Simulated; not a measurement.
# B₂ (triplet): PBE, r2SCAN, PBE0, B3LYP, wB97M-V, B2PLYP over vertical spin and charge gaps, cc-pVDZ, part 2 of 3

Gaussian basis; cc-pVDZ, all electrons in the functionals, frozen cores in the correlation of double hybrids and RPA. Earlier steps stand in the parts before.

## Step 16: PBE0, charge 1, quartet

The input, in.yaml:

```yaml
crystal:
  periodic: [false, false, false]
  atoms:
    - {symbol: B, position_ang: [0.000000, 0.000000, 0.000000]}
    - {symbol: B, position_ang: [0.000000, 0.000000, 1.561787]}
basis:
  gaussian: {orbitals: cc-pVDZ}
total_charge: 1
magnetization: {spin_polarized: true, initial_magnetization: 3}
hamiltonian: {xc: {name: PBE0}}
output: {orbitals: {seedname: orbitals}}
```

Started as:

```sh
$ dft run in.yaml --threads 1 --pin off --events-out ev --progress --plain --max-ram 2393MiB
```

The log of the run, shortened:

```text
Functional definition: PBE0
  name "PBE0"
  cite "Adamo & Barone, J. Chem. Phys. 110, 6158 (1999) doi:10.1063/1.478522"
  cite "Perdew, Burke & Ernzerhof, Phys. Rev. Lett. 77, 3865 (1996) doi:10.1103/PhysRevLett.77.3865"
  parent pbe
[...]
266 factors; integrals over basis functions are off by at most 1.4e-3 eV
[...]
mean field -1332.97476778 eV, -48.9859191931 hartree, gradient 5.0e-6 eV, S^2 3.751135; 4 other end points of the search recorded, 0 dependent functions left out
reference -1332.97479191 eV, -48.9859200801 hartree; 6, 3 occupied and 22, 25 virtual orbitals, 266 factors
Total energy: -1332.97479191 eV, -48.9859200801 hartree
```

It took 0.91 s on 1 thread of Intel Xeon Platinum 8375C at 2.90GHz, shared host.

From the report: ⟨S²⟩ of the determinant 3.751 (pure quartet: 3.75).

From charge 0, triplet: +9.842 eV.

The fields below are evaluated on a grid from the run's orbitals.

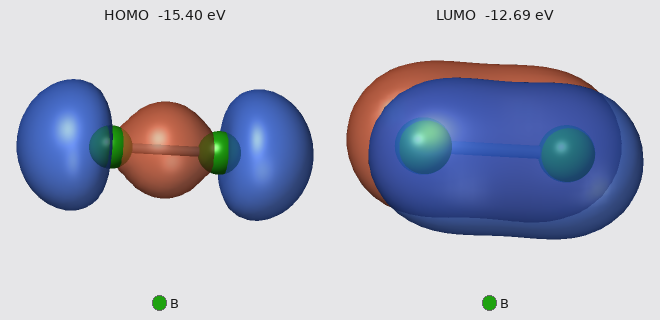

Frontier orbitals at PBE0/cc-pVDZ (alpha spin); each surface holds 70 % of the orbital's density, blue and red mark the sign.

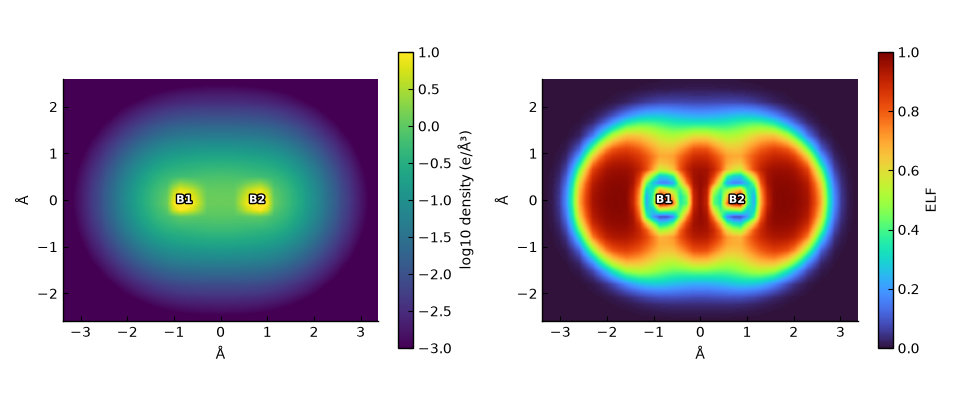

Density (left) and ELF (right) in a plane through or near 2 of the atoms.

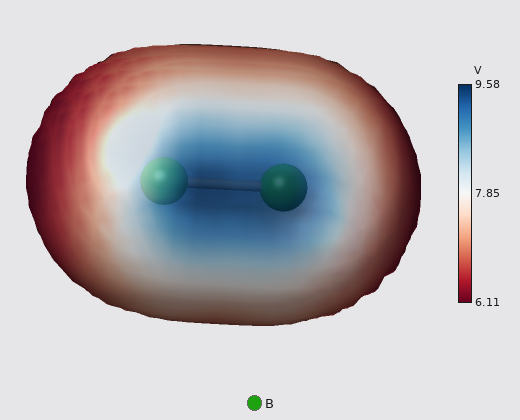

Electrostatic potential on the surface of density 0.002 e/bohr³; red is low, blue high. It runs from 6.11 to 9.58 V.

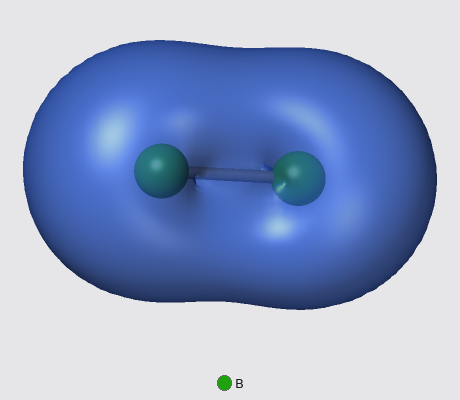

Spin density at ±0.03 e/Å³ (alpha excess blue, beta excess red).

## Step 17: B3LYP, charge 0, triplet

The input, in.yaml:

```yaml
crystal:
  periodic: [false, false, false]
  atoms:
    - {symbol: B, position_ang: [0.000000, 0.000000, 0.000000]}
    - {symbol: B, position_ang: [0.000000, 0.000000, 1.561787]}
basis:
  gaussian: {orbitals: cc-pVDZ}
magnetization: {spin_polarized: true, initial_magnetization: 2}
hamiltonian: {xc: {name: B3LYP}}
```

Launched as before.

The log of the run, shortened:

```text
Functional definition: B3LYP
  name "B3LYP"
  cite "Stephens, Devlin, Chabalowski & Frisch, J. Phys. Chem. 98, 11623 (1994) doi:10.1021/j100096a001"
  cite "Becke, Phys. Rev. A 38, 3098 (1988) doi:10.1103/PhysRevA.38.3098"
  cite "Lee, Yang & Parr, Phys. Rev. B 37, 785 (1988) doi:10.1103/PhysRevB.37.785"
  cite "Vosko, Wilk & Nusair, Can. J. Phys. 58, 1200 (1980) doi:10.1139/p80-159"
[...]
266 factors; integrals over basis functions are off by at most 1.4e-3 eV
[...]
mean field -1344.85364862 eV, -49.4224600123 hartree, gradient 2.2e-5 eV, S^2 2.599570; 7 other end points of the search recorded, 0 dependent functions left out
reference -1344.85380870 eV, -49.4224658952 hartree; 6, 4 occupied and 22, 24 virtual orbitals, 266 factors
Total energy: -1344.85380870 eV, -49.4224658952 hartree
```

Run time: 1.5 s. Hardware: 1 thread of Intel Xeon Platinum 8375C at 2.90GHz, shared host.

From the report: ⟨S²⟩ of the determinant 2.600 (pure triplet: 2.00). The determinant is far from a pure spin state, so its energy mixes those of several spin states (harmless only where they are near-degenerate, as at dissociation).

## Step 18: B3LYP, charge 0, singlet

Edit in.yaml of step 17 so:

```diff
@@ -7,3 +7,3 @@
   gaussian: {orbitals: cc-pVDZ}
-magnetization: {spin_polarized: true, initial_magnetization: 2}
+magnetization: {spin_polarized: true, initial_magnetization: 0}
 hamiltonian: {xc: {name: B3LYP}}
```

Same command.

The log of the run, shortened:

```text
Functional definition: B3LYP
  name "B3LYP"
  cite "Stephens, Devlin, Chabalowski & Frisch, J. Phys. Chem. 98, 11623 (1994) doi:10.1021/j100096a001"
  cite "Becke, Phys. Rev. A 38, 3098 (1988) doi:10.1103/PhysRevA.38.3098"
  cite "Lee, Yang & Parr, Phys. Rev. B 37, 785 (1988) doi:10.1103/PhysRevB.37.785"
  cite "Vosko, Wilk & Nusair, Can. J. Phys. 58, 1200 (1980) doi:10.1139/p80-159"
[...]
266 factors; integrals over basis functions are off by at most 1.4e-3 eV
[...]
mean field -1344.66545390 eV, -49.4155439837 hartree, gradient 3.6e-6 eV, S^2 1.613790; 20 other end points of the search recorded, 0 dependent functions left out
reference -1344.66561302 eV, -49.4155498313 hartree; 5, 5 occupied and 23, 23 virtual orbitals, 266 factors
Total energy: -1344.66561302 eV, -49.4155498313 hartree
```

It took 2.7 s on 1 thread of Intel Xeon Platinum 8375C at 2.90GHz, shared host.

From the report: ⟨S²⟩ of the determinant 1.614 (pure singlet: 0.00). The determinant is far from a pure spin state, so its energy mixes those of several spin states (harmless only where they are near-degenerate, as at dissociation).

From charge 0, triplet: +0.188 eV.

## Step 19: B3LYP, charge 0, quintet

Edit in.yaml of step 18 so:

```diff
@@ -7,3 +7,3 @@
   gaussian: {orbitals: cc-pVDZ}
-magnetization: {spin_polarized: true, initial_magnetization: 0}
+magnetization: {spin_polarized: true, initial_magnetization: 4}
 hamiltonian: {xc: {name: B3LYP}}
```

The command is unchanged.

The log of the run, shortened:

```text
Functional definition: B3LYP
  name "B3LYP"
  cite "Stephens, Devlin, Chabalowski & Frisch, J. Phys. Chem. 98, 11623 (1994) doi:10.1021/j100096a001"
  cite "Becke, Phys. Rev. A 38, 3098 (1988) doi:10.1103/PhysRevA.38.3098"
  cite "Lee, Yang & Parr, Phys. Rev. B 37, 785 (1988) doi:10.1103/PhysRevB.37.785"
  cite "Vosko, Wilk & Nusair, Can. J. Phys. 58, 1200 (1980) doi:10.1139/p80-159"
[...]
266 factors; integrals over basis functions are off by at most 1.4e-3 eV
[...]
mean field -1344.77506205 eV, -49.4195720091 hartree, gradient 2.2e-5 eV, S^2 6.000784; 0 other end points of the search recorded, 0 dependent functions left out
reference -1344.77521995 eV, -49.4195778118 hartree; 7, 3 occupied and 21, 25 virtual orbitals, 266 factors
Total energy: -1344.77521995 eV, -49.4195778118 hartree
```

It took 0.33 s on 1 thread of Intel Xeon Platinum 8375C at 2.90GHz, shared host.

From the report: ⟨S²⟩ of the determinant 6.001 (pure quintet: 6.00).

From charge 0, triplet: +0.079 eV.

## Step 20: B3LYP, charge 1, doublet

Edit in.yaml of step 19 so:

```diff
@@ -7,3 +7,4 @@
   gaussian: {orbitals: cc-pVDZ}
-magnetization: {spin_polarized: true, initial_magnetization: 4}
+total_charge: 1
+magnetization: {spin_polarized: true, initial_magnetization: 1}
 hamiltonian: {xc: {name: B3LYP}}
```

The command is unchanged.

The log of the run, shortened:

```text
Functional definition: B3LYP
  name "B3LYP"
  cite "Stephens, Devlin, Chabalowski & Frisch, J. Phys. Chem. 98, 11623 (1994) doi:10.1021/j100096a001"
  cite "Becke, Phys. Rev. A 38, 3098 (1988) doi:10.1103/PhysRevA.38.3098"
  cite "Lee, Yang & Parr, Phys. Rev. B 37, 785 (1988) doi:10.1103/PhysRevB.37.785"
  cite "Vosko, Wilk & Nusair, Can. J. Phys. 58, 1200 (1980) doi:10.1139/p80-159"
[...]
266 factors; integrals over basis functions are off by at most 1.4e-3 eV
[...]
mean field -1335.16835455 eV, -49.0665320201 hartree, gradient 1.1e-5 eV, S^2 1.486177; 10 other end points of the search recorded, 0 dependent functions left out
reference -1335.16853201 eV, -49.0665385416 hartree; 5, 4 occupied and 23, 24 virtual orbitals, 266 factors
Total energy: -1335.16853201 eV, -49.0665385416 hartree
```

Wall time 1.9 s (1 thread of Intel Xeon Platinum 8375C at 2.90GHz, shared host).

From the report: ⟨S²⟩ of the determinant 1.486 (pure doublet: 0.75). The determinant is far from a pure spin state, so its energy mixes those of several spin states (harmless only where they are near-degenerate, as at dissociation).

From charge 0, triplet: +9.685 eV.

## Step 21: B3LYP, charge 1, quartet

Edit in.yaml of step 20 so:

```diff
@@ -8,3 +8,3 @@
 total_charge: 1
-magnetization: {spin_polarized: true, initial_magnetization: 1}
+magnetization: {spin_polarized: true, initial_magnetization: 3}
 hamiltonian: {xc: {name: B3LYP}}
```

The command is unchanged.

The log of the run, shortened:

```text
Functional definition: B3LYP
  name "B3LYP"
  cite "Stephens, Devlin, Chabalowski & Frisch, J. Phys. Chem. 98, 11623 (1994) doi:10.1021/j100096a001"
  cite "Becke, Phys. Rev. A 38, 3098 (1988) doi:10.1103/PhysRevA.38.3098"
  cite "Lee, Yang & Parr, Phys. Rev. B 37, 785 (1988) doi:10.1103/PhysRevB.37.785"
  cite "Vosko, Wilk & Nusair, Can. J. Phys. 58, 1200 (1980) doi:10.1139/p80-159"
[...]
266 factors; integrals over basis functions are off by at most 1.4e-3 eV
[...]
mean field -1335.01428500 eV, -49.0608700685 hartree, gradient 3.7e-6 eV, S^2 3.751184; 5 other end points of the search recorded, 0 dependent functions left out
reference -1335.01446614 eV, -49.0608767255 hartree; 6, 3 occupied and 22, 25 virtual orbitals, 266 factors
Total energy: -1335.01446614 eV, -49.0608767255 hartree
```

Wall time 1.1 s (1 thread of Intel Xeon Platinum 8375C at 2.90GHz, shared host).

From the report: ⟨S²⟩ of the determinant 3.751 (pure quartet: 3.75).

From charge 0, triplet: +9.839 eV.

## Step 22: wB97M-V, charge 0, triplet

The input, in.yaml:

```yaml
crystal:
  periodic: [false, false, false]
  atoms:
    - {symbol: B, position_ang: [0.000000, 0.000000, 0.000000]}
    - {symbol: B, position_ang: [0.000000, 0.000000, 1.561787]}
basis:
  gaussian: {orbitals: cc-pVDZ}
magnetization: {spin_polarized: true, initial_magnetization: 2}
hamiltonian: {xc: {name: wB97M-V}}
output: {orbitals: {seedname: orbitals}}
```

Same command.

The log of the run, shortened:

```text
Functional definition: wB97M-V
  name "wB97M-V"
  cite "Mardirossian & Head-Gordon, J. Chem. Phys. 144, 214110 (2016) doi:10.1063/1.4952647"
  cite "Becke, J. Chem. Phys. 107, 8554 (1997) doi:10.1063/1.475007"
  cite "Vydrov & Van Voorhis, J. Chem. Phys. 133, 244103 (2010) doi:10.1063/1.3521275"
  # Of w^i u^j: cxij and so on, Table III.
[...]
  gx(w, u) = 1 - cx + cx01*u + cx10*w
[...]
266 factors; integrals over basis functions are off by at most 1.4e-3 eV
92 factors; integrals over basis functions are off by at most 5.9e-6 eV
[...]
mean field -1343.89231275 eV, -49.3871315708 hartree, gradient 1.4e-5 eV, S^2 2.598378; 4 other end points of the search recorded, 0 dependent functions left out
reference -1343.89233993 eV, -49.3871325694 hartree; 6, 4 occupied and 22, 24 virtual orbitals, 266 factors
Total energy: -1343.89233993 eV, -49.3871325694 hartree
```

It took 3.4 s on 1 thread of Intel Xeon Platinum 8375C at 2.90GHz, shared host.

From the report: ⟨S²⟩ of the determinant 2.598 (pure triplet: 2.00). The determinant is far from a pure spin state, so its energy mixes those of several spin states (harmless only where they are near-degenerate, as at dissociation).

## Step 23: wB97M-V, charge 0, singlet

Edit in.yaml of step 22 so:

```diff
@@ -7,3 +7,3 @@
   gaussian: {orbitals: cc-pVDZ}
-magnetization: {spin_polarized: true, initial_magnetization: 2}
+magnetization: {spin_polarized: true, initial_magnetization: 0}
 hamiltonian: {xc: {name: wB97M-V}}
```

The command is unchanged.

The log of the run, shortened:

```text
Functional definition: wB97M-V
  name "wB97M-V"
  cite "Mardirossian & Head-Gordon, J. Chem. Phys. 144, 214110 (2016) doi:10.1063/1.4952647"
  cite "Becke, J. Chem. Phys. 107, 8554 (1997) doi:10.1063/1.475007"
  cite "Vydrov & Van Voorhis, J. Chem. Phys. 133, 244103 (2010) doi:10.1063/1.3521275"
  # Of w^i u^j: cxij and so on, Table III.
[...]
  gx(w, u) = 1 - cx + cx01*u + cx10*w
[...]
266 factors; integrals over basis functions are off by at most 1.4e-3 eV
92 factors; integrals over basis functions are off by at most 5.9e-6 eV
[...]
mean field -1343.46470844 eV, -49.3714174021 hartree, gradient 1.3e-5 eV, S^2 1.645881; 10 other end points of the search recorded, 0 dependent functions left out
reference -1343.46473587 eV, -49.3714184101 hartree; 5, 5 occupied and 23, 23 virtual orbitals, 266 factors
Total energy: -1343.46473587 eV, -49.3714184101 hartree
```

It took 4.8 s on 1 thread of Intel Xeon Platinum 8375C at 2.90GHz, shared host.

From the report: ⟨S²⟩ of the determinant 1.646 (pure singlet: 0.00). The determinant is far from a pure spin state, so its energy mixes those of several spin states (harmless only where they are near-degenerate, as at dissociation).

From charge 0, triplet: +0.428 eV.

## Step 24: wB97M-V, charge 0, quintet

Edit in.yaml of step 23 so:

```diff
@@ -7,3 +7,3 @@
   gaussian: {orbitals: cc-pVDZ}
-magnetization: {spin_polarized: true, initial_magnetization: 0}
+magnetization: {spin_polarized: true, initial_magnetization: 4}
 hamiltonian: {xc: {name: wB97M-V}}
```

Same command.

The log of the run, shortened:

```text
Functional definition: wB97M-V
  name "wB97M-V"
  cite "Mardirossian & Head-Gordon, J. Chem. Phys. 144, 214110 (2016) doi:10.1063/1.4952647"
  cite "Becke, J. Chem. Phys. 107, 8554 (1997) doi:10.1063/1.475007"
  cite "Vydrov & Van Voorhis, J. Chem. Phys. 133, 244103 (2010) doi:10.1063/1.3521275"
  # Of w^i u^j: cxij and so on, Table III.
[...]
  gx(w, u) = 1 - cx + cx01*u + cx10*w
[...]
266 factors; integrals over basis functions are off by at most 1.4e-3 eV
92 factors; integrals over basis functions are off by at most 5.9e-6 eV
[...]
mean field -1344.00270759 eV, -49.3911885061 hartree, gradient 2.9e-5 eV, S^2 6.000167; 0 other end points of the search recorded, 0 dependent functions left out
reference -1344.00273412 eV, -49.3911894810 hartree; 7, 3 occupied and 21, 25 virtual orbitals, 266 factors
Total energy: -1344.00273412 eV, -49.3911894810 hartree
```

Run time: 1.1 s. Hardware: 1 thread of Intel Xeon Platinum 8375C at 2.90GHz, shared host.

From the report: ⟨S²⟩ of the determinant 6.000 (pure quintet: 6.00).

From charge 0, triplet: -0.110 eV.

## Step 25: wB97M-V, charge 1, doublet

The input, in.yaml:

```yaml
crystal:
  periodic: [false, false, false]
  atoms:
    - {symbol: B, position_ang: [0.000000, 0.000000, 0.000000]}
    - {symbol: B, position_ang: [0.000000, 0.000000, 1.561787]}
basis:
  gaussian: {orbitals: cc-pVDZ}
total_charge: 1
magnetization: {spin_polarized: true, initial_magnetization: 1}
hamiltonian: {xc: {name: wB97M-V}}
output: {forces: true, orbitals: {seedname: orbitals}}
```

Same command.

The log of the run:

```text
Functional definition: wB97M-V
  name "wB97M-V"
  cite "Mardirossian & Head-Gordon, J. Chem. Phys. 144, 214110 (2016) doi:10.1063/1.4952647"
  cite "Becke, J. Chem. Phys. 107, 8554 (1997) doi:10.1063/1.475007"
  cite "Vydrov & Van Voorhis, J. Chem. Phys. 133, 244103 (2010) doi:10.1063/1.3521275"
  # Of w^i u^j: cxij and so on, Table III.
  parameter omega = 0.3/bohr
  parameter cx = 0.15
  parameter cx01 = 1.007
  parameter cx10 = 0.259
  parameter css00 = 0.443
  parameter css04 = -1.437
  parameter css10 = -4.535
  parameter css20 = -3.390
  parameter css43 = 4.278
  parameter cos00 = 1.000
  parameter cos10 = 1.358
  parameter cos20 = 2.924
  parameter cos21 = -8.812
  parameter cos60 = -1.390
  parameter cos61 = 9.142
  parameter b = 6.0
  parameter c = 0.01
  gx(w, u) = 1 - cx + cx01*u + cx10*w
  gss(w, u) = css00 + css04*u^4 + css10*w + css20*w^2 + css43*w^4*u^3
  gos(w, u) = cos00 + cos10*w + (cos20 + cos21*u)*w^2 + (cos60 + cos61*u)*w^6
  exchange = spin_sum(e_x_unif_sr(omega)*gx(b97_w, b97_u_x)) + cx*exact_x_sr(omega) + exact_x_lr(omega)
  correlation = spin_sum(e_c_pw_mod_same_spin*gss(b97_w, b97_u_same))
      + integral(e_c_pw_mod_opposite_spin*gos(b97_w_opposite, b97_u_opposite)) + vv10(b, c)
266 factors; integrals over basis functions are off by at most 1.4e-3 eV
92 factors; integrals over basis functions are off by at most 5.9e-6 eV
mean field evaluation 1: about -1333.8434 eV, gradient 3.5e0 eV
mean field evaluation 2: about -1333.9767 eV, gradient 9.2e-1 eV
mean field evaluation 4: about -1333.9890 eV, gradient 1.7e-1 eV
mean field evaluation 8: about -1333.9895 eV, gradient 1.7e-3 eV
mean field evaluation 16: about -1334.2995 eV, gradient 1.1e0 eV
mean field evaluation 32: about -1333.9895 eV, gradient 4.4e-3 eV
mean field evaluation 64: about -1333.9895 eV, gradient 8.3e-6 eV
mean field -1334.33054671 eV, -49.0357431497 hartree, gradient 9.4e-6 eV, S^2 1.458622; 9 other end points of the search recorded, 0 dependent functions left out
the calculation of the forces begins
reference -1334.33057639 eV, -49.0357442405 hartree; 5, 4 occupied and 23, 24 virtual orbitals, 266 factors
Total energy: -1334.33057639 eV, -49.0357442405 hartree
Atom 0 at     0.000000     0.000000     0.000000 Å, force     0.000000     0.000000    -3.709409 eV/Å
Atom 1 at     0.000000     0.000000     1.561787 Å, force    -0.000000    -0.000000     3.709409 eV/Å
Dipole moment:    -0.000000     0.000000     0.016521 e Å
```

It took 5.5 s on 1 thread of Intel Xeon Platinum 8375C at 2.90GHz, shared host.

From the report: ⟨S²⟩ of the determinant 1.459 (pure doublet: 0.75). The determinant is far from a pure spin state, so its energy mixes those of several spin states (harmless only where they are near-degenerate, as at dissociation).

From charge 0, triplet: +9.562 eV.

## Step 26: wB97M-V, charge 1, quartet

Edit in.yaml of step 25 so:

```diff
@@ -8,4 +8,4 @@
 total_charge: 1
-magnetization: {spin_polarized: true, initial_magnetization: 1}
+magnetization: {spin_polarized: true, initial_magnetization: 3}
 hamiltonian: {xc: {name: wB97M-V}}
-output: {forces: true, orbitals: {seedname: orbitals}}
+output: {orbitals: {seedname: orbitals}}
```

Launched as before.

The log of the run, shortened:

```text
Functional definition: wB97M-V
  name "wB97M-V"
  cite "Mardirossian & Head-Gordon, J. Chem. Phys. 144, 214110 (2016) doi:10.1063/1.4952647"
  cite "Becke, J. Chem. Phys. 107, 8554 (1997) doi:10.1063/1.475007"
  cite "Vydrov & Van Voorhis, J. Chem. Phys. 133, 244103 (2010) doi:10.1063/1.3521275"
  # Of w^i u^j: cxij and so on, Table III.
[...]
  gx(w, u) = 1 - cx + cx01*u + cx10*w
[...]
266 factors; integrals over basis functions are off by at most 1.4e-3 eV
92 factors; integrals over basis functions are off by at most 5.9e-6 eV
[...]
mean field -1334.23797018 eV, -49.0323410252 hartree, gradient 5.1e-7 eV, S^2 3.750448; 4 other end points of the search recorded, 0 dependent functions left out
reference -1334.23799944 eV, -49.0323421005 hartree; 6, 3 occupied and 22, 25 virtual orbitals, 266 factors
Total energy: -1334.23799944 eV, -49.0323421005 hartree
```

It took 2.7 s on 1 thread of Intel Xeon Platinum 8375C at 2.90GHz, shared host.

From the report: ⟨S²⟩ of the determinant 3.750 (pure quartet: 3.75).

From charge 0, triplet: +9.654 eV.

## Step 27: B2PLYP, charge 0, triplet

The input, in.yaml:

```yaml
crystal:
  periodic: [false, false, false]
  atoms:
    - {symbol: B, position_ang: [0.000000, 0.000000, 0.000000]}
    - {symbol: B, position_ang: [0.000000, 0.000000, 1.561787]}
basis:
  gaussian: {orbitals: cc-pVDZ}
magnetization: {spin_polarized: true, initial_magnetization: 2}
hamiltonian: {xc: {name: B2PLYP}}
correlation: {electrons: outside_noble_gas}
```

Launched as before.

The log of the run, shortened:

```text
Functional definition: B2PLYP
  name "B2PLYP"
  cite "Grimme, J. Chem. Phys. 124, 034108 (2006) doi:10.1063/1.2148954"
  cite "Becke, Phys. Rev. A 38, 3098 (1988) doi:10.1103/PhysRevA.38.3098"
  cite "Lee, Yang & Parr, Phys. Rev. B 37, 785 (1988) doi:10.1103/PhysRevB.37.785"
[...]
266 factors; integrals over basis functions are off by at most 1.4e-3 eV
[...]
mean field -1342.18345181 eV, -49.3243320895 hartree, gradient 2.9e-6 eV, S^2 2.788416; 9 other end points of the search recorded, 0 dependent functions left out
2 core orbitals not correlated: weight in the atoms' cores, before any rotation towards them, 1.000 or more for the frozen orbitals, at most 0.000 for the correlated occupied ones
reference -1342.18355059 eV, -49.3243357196 hartree; 4, 2 occupied and 22, 24 virtual orbitals, 266 factors
second order -3.09537120 eV of doubles, -0.00000000 eV of singles
Total energy: -1343.01930082 eV, -49.3550489739 hartree
```

Run time: 2 s. Hardware: 1 thread of Intel Xeon Platinum 8375C at 2.90GHz, shared host.

From the report: ⟨S²⟩ of the determinant 2.788 (pure triplet: 2.00). The determinant is far from a pure spin state, so its energy mixes those of several spin states (harmless only where they are near-degenerate, as at dissociation).

## Step 28: B2PLYP, charge 0, singlet

Edit in.yaml of step 27 so:

```diff
@@ -7,3 +7,3 @@
   gaussian: {orbitals: cc-pVDZ}
-magnetization: {spin_polarized: true, initial_magnetization: 2}
+magnetization: {spin_polarized: true, initial_magnetization: 0}
 hamiltonian: {xc: {name: B2PLYP}}
```

Launched as before.

The log of the run, shortened:

```text
Functional definition: B2PLYP
  name "B2PLYP"
  cite "Grimme, J. Chem. Phys. 124, 034108 (2006) doi:10.1063/1.2148954"
  cite "Becke, Phys. Rev. A 38, 3098 (1988) doi:10.1103/PhysRevA.38.3098"
  cite "Lee, Yang & Parr, Phys. Rev. B 37, 785 (1988) doi:10.1103/PhysRevB.37.785"
[...]
266 factors; integrals over basis functions are off by at most 1.4e-3 eV
[...]
mean field -1341.97791363 eV, -49.3167787008 hartree, gradient 1.8e-6 eV, S^2 1.806587; 11 other end points of the search recorded, 0 dependent functions left out
2 core orbitals not correlated: weight in the atoms' cores, before any rotation towards them, 1.000 or more for the frozen orbitals, at most 0.000 for the correlated occupied ones
reference -1341.97801259 eV, -49.3167823372 hartree; 3, 3 occupied and 23, 23 virtual orbitals, 266 factors
second order -3.06067249 eV of doubles, -0.00000000 eV of singles
Total energy: -1342.80439416 eV, -49.3471512998 hartree
```

Run time: 1.4 s. Hardware: 1 thread of Intel Xeon Platinum 8375C at 2.90GHz, shared host.

From the report: ⟨S²⟩ of the determinant 1.807 (pure singlet: 0.00). The determinant is far from a pure spin state, so its energy mixes those of several spin states (harmless only where they are near-degenerate, as at dissociation).

From charge 0, triplet: +0.215 eV.

(Continued in part 3 of 3.)
